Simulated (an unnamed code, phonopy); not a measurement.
## W (Tungsten): B_T against temperature, fitted and tested on a withheld row

System: W (Tungsten), 1 W in the cell, space group Im-3m. Cell as run: a = 2.716, b = 2.716, c = 2.716 Å, angles 109.5, 109.5, 109.5°, 1 atoms. From the study “W (Tungsten, Im-3m): phonons against volume”.

Method: DFT LDA, scalar-relativistic, plane waves, PAW; PAW set soft_1 (unnamed code). Settings shared by all rows: cutoff 420 eV.

Phonopy-qha, vinet fit of F(V) at each temperature; no electronic free energy.

Computed values, one withheld:

```tsv
temperature (K)	B_T (GPa)
100	333.73
150	332.66
200	331.51
250	330.32
300	329.12
350	327.89
400	326.66
450	325.42
500	324.17
550	322.92
600	321.66
650	320.39
700	319.11
750	?
800	316.54
850	315.25
900	313.94
950	312.64
1000	311.32
1050	310.00
1100	308.68
1150	307.34
1200	306.01
1250	304.66
```

**Question.** Choose a law, fit it, and give the withheld B_T (temperature = 750 K).

**Law.** Once most modes are excited, both the growth of the volume and the vibrations' own part of the curvature go almost in proportion to T, so B_T is close to a straight line. Only rows from 300 K up are used. In symbols, B_T = c0 + c1 τ, τ = T/100 K, with B_T in GPa.

**Fit.** Least squares on 19 rows: the means are 7.76316 for τ and 317.038 for the value; the sums about the means are Sxx = 166.184 and Sxy = -427.964. So c1 = Sxy/Sxx = -2.5752 and c0 = 317.038 − c1 × 7.76316 = 337.03.

```tsv
temperature (K)	τ	computed	fit	computed − fit
300	3	329.12	329.304	-0.184
350	3.5	327.89	328.017	-0.127
400	4	326.66	326.729	-0.069
450	4.5	325.42	325.442	-0.022
500	5	324.17	324.154	0.016
550	5.5	322.92	322.866	0.054
600	6	321.66	321.579	0.081
650	6.5	320.39	320.291	0.099
700	7	319.11	319.004	0.106
800	8	316.54	316.428	0.112
850	8.5	315.25	315.141	0.109
900	9	313.94	313.853	0.087
950	9.5	312.64	312.566	0.074
1000	10	311.32	311.278	0.042
1050	10.5	310.00	309.990	0.010
1100	11	308.68	308.703	-0.023
1150	11.5	307.34	307.415	-0.075
1200	12	306.01	306.128	-0.118
1250	12.5	304.66	304.840	-0.180
```

The modulus falls by 2.58 GPa for each 100 K, 0.78 % of its value at 300 K.

**Prediction.** At temperature = 750 K, τ = 7.5, so the law predicts 317.716 GPa. The computed value is 317.83 GPa, 0.114 above the prediction (under 0.1 % of it). The row lies between fitted rows, so this is an interpolation. The miss is about equal to the rms residual of the fit, 0.097.

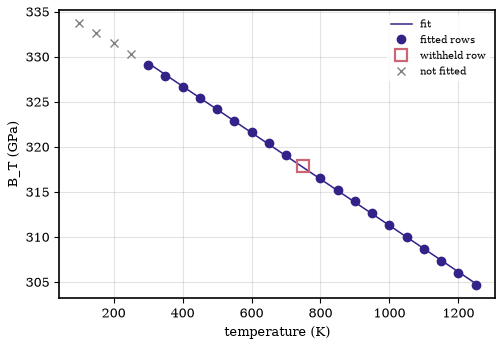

The rows, the fitted law and the withheld row.

Measured cost of this study's runs, whether or not they are used above (unnamed code, LDA, W, 1 atom, cutoff 420 eV), all on 8 threads of Arm Neoverse V1, shared host:

| run | k-mesh | q-mesh | runs | wall time |
| --- | --- | --- | --- | --- |
| SCF | 8×8×8 | – | 1 | 0.81 s |
| cell relaxation | 8×8×8 | – | 1 | 0.72 s |
| cell relaxation | 18×18×18 | – | 1 | 1.5 s |
| cell relaxation | 20×20×20 | – | 1 | 1.9 s |
| DFPT phonons | 20×20×20 | 4×4×4 | 6 | 64 to 68 s each |
| SCF | 20×20×20 | – | 5 | 0.57 to 0.59 s each |

[Logs are printed without paths, hosts, clocks, repeated set-up lines and the standing remarks that a program may print on its own settings, such as how far it seeks lower states.]

[Hosts, paths, dates, database ids (printed as entryN), source tags and the programs' standing remarks are cut or masked in the printed files.]

[A step with changed settings may run another functional than the one named; its input shows which.]

[Pressures of single members of a volume series are the stress at the run's cutoff; with an incomplete basis they can lie off −dE/dV of the same runs, and they are not shown converged.]
